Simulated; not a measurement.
# AlBHS+ (quintet): correlated methods under varied settings

What do other methods and options give for AlBHS+ (quintet) at this geometry, and how long do they take?

Computed with an electronic-structure code, Gaussian basis. Level: the settings change from run to run.

17 further runs of the same task are left out: 5 that didn't finish, 12 set aside as unsound or not needed. Runs told in other sessions of the task aren't counted.

## 1. What is computed

The geometry is a PBE0/def2-TZVP stationary point (not a proven minimum) of the parent state, kept for this charge and spin.

4 atoms, charge 1, spin multiplicity 5.

Atoms are counted from 1 here; the program's logs count them from 0.

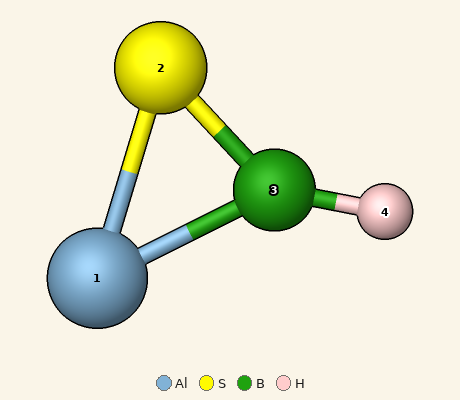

The geometry (aluminium light blue, sulfur yellow, boron green, hydrogen pink); atoms are numbered from 1 in the order of the file.

## 2. BCCD on ROHF/STO-3G

in.yaml reads:

```yaml
crystal:
  periodic: [false, false, false]
  atoms:
    - {symbol: Al, position_ang: [0.000000, 0.182013, 1.306388]}
    - {symbol: S, position_ang: [0.000000, 0.338637, -1.010374]}
    - {symbol: B, position_ang: [0.000000, -1.234666, -0.224295]}
    - {symbol: H, position_ang: [0.000000, -2.402343, -0.422520]}
basis:
  gaussian: {orbitals: STO-3G}
total_charge: 1
magnetization: {spin_polarized: false, initial_magnetization: 4}
correlation: {method: bccd, electrons: all}
```

The run is started by

```sh
$ dft run in.yaml --threads 1 --pin off --events-out ev --progress --plain --max-ram 2393MiB
```

The log of the run:

```text
Functional definition: HF
  name "HF"
  cite "Fock, Z. Phys. 61, 126 (1930) doi:10.1007/BF01340294"
  parent pbe
  exchange = exact_x
  correlation = 0
269 factors; integrals over basis functions are off by at most 1.2e-4 eV
mean field evaluation 1: about -17871.2081 eV, gradient 1.4e1 eV
mean field evaluation 2: about -17871.2409 eV, gradient 1.4e1 eV
mean field evaluation 4: about -17872.6986 eV, gradient 2.1e0 eV
mean field evaluation 8: about -17872.7874 eV, gradient 8.7e-4 eV
mean field evaluation 16: about -17872.6717 eV, gradient 2.1e0 eV
mean field evaluation 32: about -17867.9328 eV, gradient 6.1e-4 eV
mean field evaluation 64: about -17867.9389 eV, gradient 2.1e-1 eV
mean field evaluation 96: about -17868.2377 eV, gradient 8.2e0 eV
mean field -17872.78675933 eV, -656.8127987955 hartree, gradient 2.0e-6 eV, S^2 6.000000; 1 other end points of the search recorded, 0 dependent functions left out
determinant -17872.78675933 eV, -656.8127987955 hartree, with singles and doubles -17875.43147820 eV, -656.9099904211 hartree
determinant -17870.69866203 eV, -656.7360626351 hartree, with singles and doubles -17873.37902654 eV, -656.8345642139 hartree
reference -17872.78675933 eV, -656.8127987955 hartree; 19, 15 occupied and 5, 9 virtual orbitals, 269 factors
second order -1.79716219 eV of doubles, -0.10728132 eV of singles
cycle   1  -2.64254523 eV  change    2.2e-3 eV  update   2.1e-2
cycle   2  -2.63151303 eV  change    1.1e-2 eV  update   4.2e-3
cycle   3  -2.62796445 eV  change    3.5e-3 eV  update   2.2e-3
cycle   4  -2.62678640 eV  change    1.2e-3 eV  update   9.4e-4
cycle   5  -2.62683013 eV  change   -4.4e-5 eV  update   4.2e-4
cycle   6  -2.62680566 eV  change    2.4e-5 eV  update   1.9e-4
cycle   7  -2.62683668 eV  change   -3.1e-5 eV  update   8.8e-5
cycle   8  -2.62684082 eV  change   -4.1e-6 eV  update   3.9e-5
Total energy: -17875.41360015 eV, -656.9093334149 hartree
```

Run time: 1.1 s. Hardware: 1 thread of Intel Xeon at 2.60GHz, shared host.

From the report: correlation -2.6268 eV; largest double amplitude 0.08.

## 3. HF (UHF)/cc-pVDZ

Changes to in.yaml since step 2:

```diff
@@ -8,5 +8,7 @@
 basis:
-  gaussian: {orbitals: STO-3G}
+  gaussian: {orbitals: cc-pVDZ}
 total_charge: 1
-magnetization: {spin_polarized: false, initial_magnetization: 4}
-correlation: {method: bccd, electrons: all}
+magnetization: {spin_polarized: true, initial_magnetization: 4}
+hamiltonian: {xc: hf}
+accuracy: high
+output: {forces: true, orbitals: {seedname: orbitals}}
```

Same command.

The log of the run, shortened:

```text
Functional definition: HF
  name "HF"
  cite "Fock, Z. Phys. 61, 126 (1930) doi:10.1007/BF01340294"
  parent pbe
[...]
1196 factors; integrals over basis functions are off by at most 3.7e-9 eV
[...]
mean field -18076.98487660 eV, -664.3169411946 hartree, gradient 2.5e-8 eV, S^2 6.019312; 1 other end points of the search recorded, 0 dependent functions left out
[...]
reference -18076.98487660 eV, -664.3169411946 hartree; 19, 15 occupied and 36, 40 virtual orbitals, 1196 factors
Total energy: -18076.98487660 eV, -664.3169411946 hartree
Atom 0 at     0.000000     0.182013     1.306388 Å, force     0.000000    -0.059111     1.538552 eV/Å
Atom 1 at     0.000000     0.338637    -1.010374 Å, force    -0.000000     3.274560    -3.163993 eV/Å
Atom 2 at     0.000000    -1.234666    -0.224295 Å, force    -0.000000    -3.401921     1.708324 eV/Å
Atom 3 at     0.000000    -2.402343    -0.422520 Å, force     0.000000     0.186472    -0.082882 eV/Å
Dipole moment:     0.000000     0.128439     0.550776 e Å
```

It took 3.3 s on 1 thread of Intel Xeon at 2.60GHz, shared host.

From the report: ⟨S²⟩ of the determinant 6.019 (pure quintet: 6.00).

## 4. BCCD/STO-3G

Changes to in.yaml since step 3:

```diff
@@ -8,7 +8,7 @@
 basis:
-  gaussian: {orbitals: cc-pVDZ}
+  gaussian: {orbitals: STO-3G, fitting: {mean_field: def2-universal-jkfit}}
 total_charge: 1
 magnetization: {spin_polarized: true, initial_magnetization: 4}
-hamiltonian: {xc: hf}
+hamiltonian: {xc: {name: PBE0}}
+correlation: {method: bccd, electrons: all}
 accuracy: high
-output: {forces: true, orbitals: {seedname: orbitals}}
```

The command is unchanged.

The log of the run, shortened:

```text
Functional definition: PBE0
  name "PBE0"
  cite "Adamo & Barone, J. Chem. Phys. 110, 6158 (1999) doi:10.1063/1.478522"
  cite "Perdew, Burke & Ernzerhof, Phys. Rev. Lett. 77, 3865 (1996) doi:10.1103/PhysRevLett.77.3865"
  parent pbe
[...]
349 factors; integrals over basis functions are off by at most 8.7e-3 eV
[...]
mean field -17898.30991371 eV, -657.7507574185 hartree, gradient 2.0e-8 eV, S^2 6.006406; 1 other end points of the search recorded, 0 dependent functions left out
reference -17872.65612211 eV, -656.8079979663 hartree; 19, 15 occupied and 5, 9 virtual orbitals, 349 factors
second order -2.04368998 eV of doubles, -0.21171480 eV of singles
cycle   1  -2.52328327 eV  change   -2.7e-1 eV  update   7.5e-2
[...]
cycle  23  -2.77226973 eV  change  -1.8e-10 eV  update   4.1e-9
Total energy: -17875.42839184 eV, -656.9098769996 hartree
```

Wall time 3.1 s (1 thread of Intel Xeon at 2.60GHz, shared host).

From the report: ⟨S²⟩ of the determinant 6.006 (pure quintet: 6.00); correlation -2.7723 eV; largest double amplitude 0.08.

## 5. CCSDT/STO-3G

in.yaml reads:

```yaml
crystal:
  periodic: [false, false, false]
  atoms:
    - {symbol: Al, position_ang: [0.000000, 0.182013, 1.306388]}
    - {symbol: S, position_ang: [0.000000, 0.338637, -1.010374]}
    - {symbol: B, position_ang: [0.000000, -1.234666, -0.224295]}
    - {symbol: H, position_ang: [0.000000, -2.402343, -0.422520]}
basis:
  gaussian: {orbitals: STO-3G}
total_charge: 1
magnetization: {spin_polarized: false, initial_magnetization: 4}
hamiltonian: {xc: {name: PBE}}
correlation: {method: ccsdt, electrons: outside_noble_gas}
accuracy: high
scf: {lower_state_search: light}
```

The command is unchanged.

The log of the run, shortened:

```text
Functional definition: PBE
  name "PBE"
  cite "Perdew, Burke & Ernzerhof, Phys. Rev. Lett. 77, 3865 (1996) doi:10.1103/PhysRevLett.77.3865"
  parent pbe
[...]
444 factors; integrals over basis functions are off by at most 1.5e-8 eV
[...]
mean field -17895.49632223 eV, -657.6473598389 hartree, gradient 3.3e-8 eV, S^2 6.000000; 5 other end points of the search recorded, 0 dependent functions left out
[...]
11 core orbitals not correlated: weight in the atoms' cores, before any rotation towards them, 0.999 or more for the frozen orbitals, at most 0.000 for the correlated occupied ones
reference -17872.29795201 eV, -656.7948354578 hartree; 8, 4 occupied and 5, 9 virtual orbitals, 444 factors
second order -1.90310695 eV of doubles, -0.25519260 eV of singles
cycle   1  -2.45824262 eV  change   -3.1e-1 eV  update   8.1e-2
[...]
cycle  30  -2.84017292 eV  change   1.8e-11 eV  update  7.3e-10
Total energy: -17875.13812494 eV, -656.8992098876 hartree
```

Wall time 7 s (1 thread of Intel Xeon at 2.60GHz, shared host).

From the report: correlation -2.8402 eV; T1 0.028; largest double amplitude 0.08. The orbitals are Kohn-Sham ones, so correlation energy and T1 don't compare with those on Hartree-Fock orbitals.

## 6. MP2 on ROHF/cc-pVDZ

Changes to in.yaml since step 5:

```diff
@@ -8,8 +8,6 @@
 basis:
-  gaussian: {orbitals: STO-3G}
+  gaussian: {orbitals: cc-pVDZ}
 total_charge: 1
 magnetization: {spin_polarized: false, initial_magnetization: 4}
-hamiltonian: {xc: {name: PBE}}
-correlation: {method: ccsdt, electrons: outside_noble_gas}
+correlation: {method: mp2, electrons: outside_noble_gas}
 accuracy: high
-scf: {lower_state_search: light}
```

The command is unchanged.

The log of the run, shortened:

```text
Functional definition: HF
  name "HF"
  cite "Fock, Z. Phys. 61, 126 (1930) doi:10.1007/BF01340294"
  parent pbe
[...]
1196 factors; integrals over basis functions are off by at most 3.7e-9 eV
[...]
mean field -18076.80096632 eV, -664.3101826166 hartree, gradient 2.0e-8 eV, S^2 6.000000; 4 other end points of the search recorded, 0 dependent functions left out
[...]
11 core orbitals not correlated: weight in the atoms' cores, before any rotation towards them, 1.000 or more for the frozen orbitals, at most 0.000 for the correlated occupied ones
reference -18076.80096632 eV, -664.3101826166 hartree; 8, 4 occupied and 36, 40 virtual orbitals, 1196 factors
second order -5.37566210 eV of doubles, -0.11116326 eV of singles
Total energy: -18082.28779168 eV, -664.5118197294 hartree
```

Wall time 2.4 s (1 thread of Intel Xeon at 2.60GHz, shared host).

## 7. CISD/STO-3G

Changes to in.yaml since step 6:

```diff
@@ -8,6 +8,6 @@
 basis:
-  gaussian: {orbitals: cc-pVDZ}
+  gaussian: {orbitals: STO-3G, point_charges: [{charge: 0.50, position_ang: [4.690, 0.840, 0.871]}]}
 total_charge: 1
 magnetization: {spin_polarized: false, initial_magnetization: 4}
-correlation: {method: mp2, electrons: outside_noble_gas}
-accuracy: high
+correlation: {active_space: {ras: {orbitals: [15, 4, 5], electrons: 34, max_holes: 2, max_particles: 2}, fixed_orbitals: true}}
+output: {forces: true}
```

The command is unchanged.

The log of the run, shortened:

```text
Functional definition: HF
  name "HF"
  cite "Fock, Z. Phys. 61, 126 (1930) doi:10.1007/BF01340294"
  parent pbe
[...]
269 factors; integrals over basis functions are off by at most 1.2e-4 eV
[...]
mean field -17871.25806933 eV, -656.7566204739 hartree, gradient 2.3e-6 eV, S^2 6.000000; 1 other end points of the search recorded, 0 dependent functions left out
reference -17871.25806933 eV, -656.7566204739 hartree; 19, 15 occupied and 5, 9 virtual orbitals, 269 factors
state -17873.83837886 eV, -656.8514451002 hartree
[...]
Total energy: -17873.83837886 eV, -656.8514451002 hartree
Atom 0 at     0.000000     0.182013     1.306388 Å, force    -0.232065    -1.265597     0.210305 eV/Å
Atom 1 at     0.000000     0.338637    -1.010374 Å, force    -0.093802     4.372248    -3.769652 eV/Å
Atom 2 at     0.000000    -1.234666    -0.224295 Å, force     0.008695    -3.783272     3.669943 eV/Å
Atom 3 at     0.000000    -2.402343    -0.422520 Å, force     0.007937     0.643370    -0.122462 eV/Å
Dipole moment:    -0.040542     0.447537     0.667552 e Å
```

It took 3.6 s on 1 thread of Intel Xeon at 2.60GHz, shared host.

From the report: 150,546 determinants.

## 8. MP2 on ROHF/6-31G*

in.yaml reads:

```yaml
crystal:
  periodic: [false, false, false]
  atoms:
    - {symbol: Al, position_ang: [0.000000, 0.182013, 1.306388]}
    - {symbol: S, position_ang: [0.000000, 0.338637, -1.010374]}
    - {symbol: B, position_ang: [0.000000, -1.234666, -0.224295]}
    - {symbol: H, position_ang: [0.000000, -2.402343, -0.422520]}
basis:
  gaussian: {orbitals: "6-31G*", fitting: {mean_field: def2-universal-jkfit}}
total_charge: 1
magnetization: {spin_polarized: false, initial_magnetization: 4}
correlation: {method: mp2, electrons: valence}
scf: {lower_state_search: light}
```

The command is unchanged.

The log of the run:

```text
Functional definition: HF
  name "HF"
  cite "Fock, Z. Phys. 61, 126 (1930) doi:10.1007/BF01340294"
  parent pbe
  exchange = exact_x
  correlation = 0
349 factors; integrals over basis functions are off by at most 7.3e-2 eV
mean field evaluation 1: about -18073.9319 eV, gradient 1.5e1 eV
mean field evaluation 2: about -18075.0006 eV, gradient 1.1e1 eV
mean field evaluation 4: about -18075.7982 eV, gradient 7.7e-1 eV
mean field evaluation 8: about -18075.8241 eV, gradient 6.9e-5 eV
mean field evaluation 16: about -18075.7918 eV, gradient 6.0e-1 eV
mean field -18075.82412538 eV, -664.2742843741 hartree, gradient 1.2e-6 eV, S^2 6.000000; 4 other end points of the search recorded, 0 dependent functions left out
mean field evaluation 32: about -18076.0056 eV, gradient 3.8e-2 eV
11 core orbitals not correlated: weight in the atoms' cores, before any rotation towards them, 1.000 or more for the frozen orbitals, at most 0.000 for the correlated occupied ones
reference -18075.82412538 eV, -664.2742843741 hartree; 8, 4 occupied and 36, 40 virtual orbitals, 349 factors
second order -5.14873131 eV of doubles, -0.10908505 eV of singles
Total energy: -18081.08194174 eV, -664.4675055614 hartree
```

It took 1.2 s on 1 thread of Intel Xeon at 2.60GHz, shared host.

## 9. CCSD(T) on ROHF/cc-pVDZ

Changes to in.yaml since step 8:

```diff
@@ -8,6 +8,5 @@
 basis:
-  gaussian: {orbitals: "6-31G*", fitting: {mean_field: def2-universal-jkfit}}
+  gaussian: {orbitals: cc-pVDZ, fitting: {mean_field: def2-universal-jkfit}, point_charges: [{charge: 0.50, position_ang: [3.053, -0.035, -0.924]}]}
 total_charge: 1
 magnetization: {spin_polarized: false, initial_magnetization: 4}
-correlation: {method: mp2, electrons: valence}
-scf: {lower_state_search: light}
+correlation: {method: ccsd_t, electrons: valence}
```

Same command.

The log of the run, shortened:

```text
Functional definition: HF
  name "HF"
  cite "Fock, Z. Phys. 61, 126 (1930) doi:10.1007/BF01340294"
  parent pbe
[...]
349 factors; integrals over basis functions are off by at most 2.5e-1 eV
[...]
mean field -18074.80103138 eV, -664.2366863629 hartree, gradient 1.7e-6 eV, S^2 6.000000; 4 other end points of the search recorded, 0 dependent functions left out
[...]
determinant -18074.80103138 eV, -664.2366863629 hartree, with singles and doubles -18081.19875155 eV, -664.4717982428 hartree
determinant -18073.54907269 eV, -664.1906777299 hartree, with singles and doubles -18079.97689627 eV, -664.4268958895 hartree
determinant -18071.82711433 eV, -664.1273969273 hartree, with singles and doubles -18078.03779555 eV, -664.3556352522 hartree
11 core orbitals not correlated: weight in the atoms' cores, before any rotation towards them, 1.000 or more for the frozen orbitals, at most 0.000 for the correlated occupied ones
reference -18074.80103138 eV, -664.2366863629 hartree; 8, 4 occupied and 36, 40 virtual orbitals, 349 factors
second order -5.36789489 eV of doubles, -0.11190680 eV of singles
cycle   1  -6.39800186 eV  change   -2.8e-4 eV  update   1.4e-3
[...]
cycle  10  -6.39870726 eV  change   -9.6e-6 eV  update   1.1e-5
perturbative correction -0.23043167 eV, -0.0084682075 hartree
Total energy: -18081.43017030 eV, -664.4803027249 hartree
```

It took 3.4 s on 1 thread of Intel Xeon at 2.60GHz, shared host.

From the report: correlation -6.6291 eV; T1 0.029; largest double amplitude 0.05.

## 10. CISD/cc-pVDZ

in.yaml reads:

```yaml
crystal:
  periodic: [false, false, false]
  atoms:
    - {symbol: Al, position_ang: [0.000000, 0.182013, 1.306388]}
    - {symbol: S, position_ang: [0.000000, 0.338637, -1.010374]}
    - {symbol: B, position_ang: [0.000000, -1.234666, -0.224295]}
    - {symbol: H, position_ang: [0.000000, -2.402343, -0.422520]}
basis:
  gaussian: {orbitals: cc-pVDZ}
total_charge: 1
magnetization: {spin_polarized: false, initial_magnetization: 4}
correlation: {active_space: {ras: {orbitals: [4, 4, 36], electrons: 12, max_holes: 2, max_particles: 2}, fixed_orbitals: true}}
scf: {lower_state_search: full}
```

Same command.

The log of the run, shortened:

```text
Functional definition: HF
  name "HF"
  cite "Fock, Z. Phys. 61, 126 (1930) doi:10.1007/BF01340294"
  parent pbe
[...]
549 factors; integrals over basis functions are off by at most 1.1e-3 eV
[...]
mean field -18076.80088188 eV, -664.3101795132 hartree, gradient 7.8e-6 eV, S^2 6.000000; 9 other end points of the search recorded, 0 dependent functions left out
reference -18076.80088188 eV, -664.3101795132 hartree; 19, 15 occupied and 36, 40 virtual orbitals, 549 factors
state -18082.71906972 eV, -664.5276689049 hartree
Total energy: -18082.71906972 eV, -664.5276689049 hartree
```

Wall time 12 s (1 thread of Intel Xeon at 2.60GHz, shared host).

From the report: 281,123 determinants.

## 11. The runs in one table

Where basis and cores are those of an earlier UCCSDT(Q)/cc-pVDZ run (-18083.5023 eV), and the records show the same count of frozen orbitals and kind of state, the miss against it is given; a blank cell means that this couldn't be shown.

| level | correlated | functions | energy (eV) | from UCCSDT(Q) (meV) | time |
| --- | --- | --- | --- | --- | --- |
| BCCD on ROHF/STO-3G | all | 24 | -17875.4136 |  | 1.1 s |
| HF (UHF)/cc-pVDZ |  | 55 | -18076.9849 | 6517.4 | 3.3 s |
| BCCD/STO-3G (on PBE0 orbitals) | all | 24 | -17875.4284 |  | 3.1 s |
| CCSDT/STO-3G (on PBE orbitals) | outside noble gas | 24 | -17875.1381 |  | 7 s |
| MP2 on ROHF/cc-pVDZ | outside noble gas | 55 | -18082.2878 | 1214.5 | 2.4 s |
| CISD/STO-3G (beside a point charge) | all | 24 | -17873.8384 |  | 3.6 s |
| MP2 on ROHF/6-31G* | valence | 55 | -18081.0819 |  | 1.2 s |
| CCSD(T) on ROHF/cc-pVDZ (beside a point charge) | valence | 55 | -18081.4302 |  | 3.4 s |
| CISD/cc-pVDZ | valence | 55 | -18082.7191 |  | 12 s |

## 12. Results

| quantity | value |
| --- | --- |
| runs | 9 |
| quickest | BCCD on ROHF/STO-3G, 1.1 s |
| slowest | CISD/cc-pVDZ, 12 s |

**Reading.** Total energies in different bases, with other cores or another treatment of relativity can't be set against each other. CISD/cc-pVDZ took 12 times as long as BCCD on ROHF/STO-3G; the jobs differ in more than the method. Hartree-Fock, CASSCF and CASCI lack dynamic correlation by design.
